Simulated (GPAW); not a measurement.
# Energy loss in SiC at growing momentum

Moissanite (SiC) in the hexagonal space group P6₃mc; a = 3.076 Å and c = 5.048 Å. GPAW computed the loss function with LDA in the random-phase approximation, with local fields, on 12 × 12 × 6 k-points and with Lorentzian lines of 0.30 eV full width. Each curve belongs to one momentum that the fast electron hands over, and is widened by a Gaussian of 0.8 eV, much as a spectrometer would do.

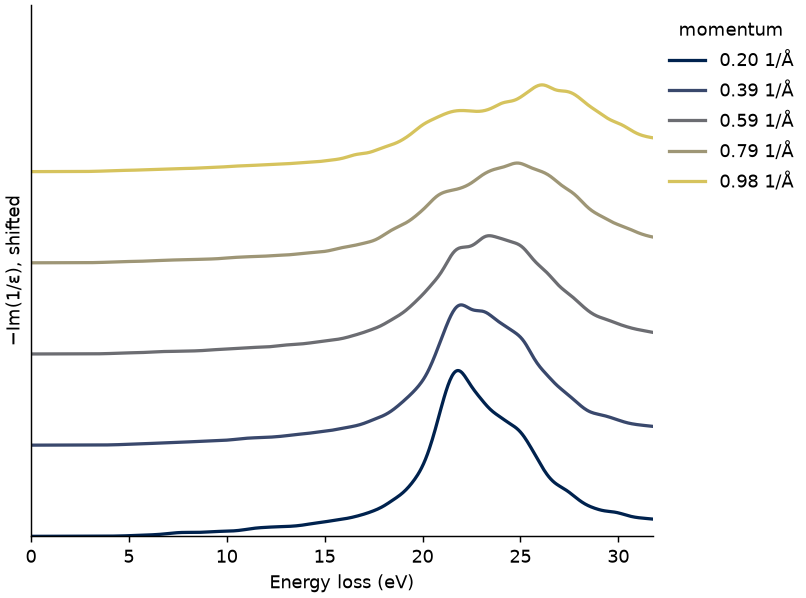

| momentum (1/Å) | highest point (eV) | its height |
| --- | --- | --- |
| 0.20 | 21.8 | 3.81 |
| 0.39 | 22.0 | 3.22 |
| 0.59 | 23.4 | 2.72 |
| 0.79 | 24.9 | 2.29 |
| 0.98 | 26.1 | 1.99 |

The highest point moves up with momentum, from 21.8 to 26.1 eV. Such a step can come from weight that passes from one maximum to another, rather than from one excitation that shifts. The momentum lies across the main axis.

Small ripples in the curves can come from the mesh. SiC occurs in many stackings of the same layers; this is one of them.

Measured cost of this study's runs, whether or not they are used above (GPAW, LDA, SiC, 4 atoms, cutoff 500 eV), all on 1 thread of Arm Neoverse V2, shared host:

| run | k-mesh | local-field cutoff | wall time |
| --- | --- | --- | --- |
| SCF | 9×9×5 | – | 9.3 s |
| states at fixed density | 12×12×6 | – | 77 s |
| loss spectrum | 12×12×6 | 50 eV | 65 s |

Each time is that of one step. Some steps read the files of earlier runs, which need not all be listed here.
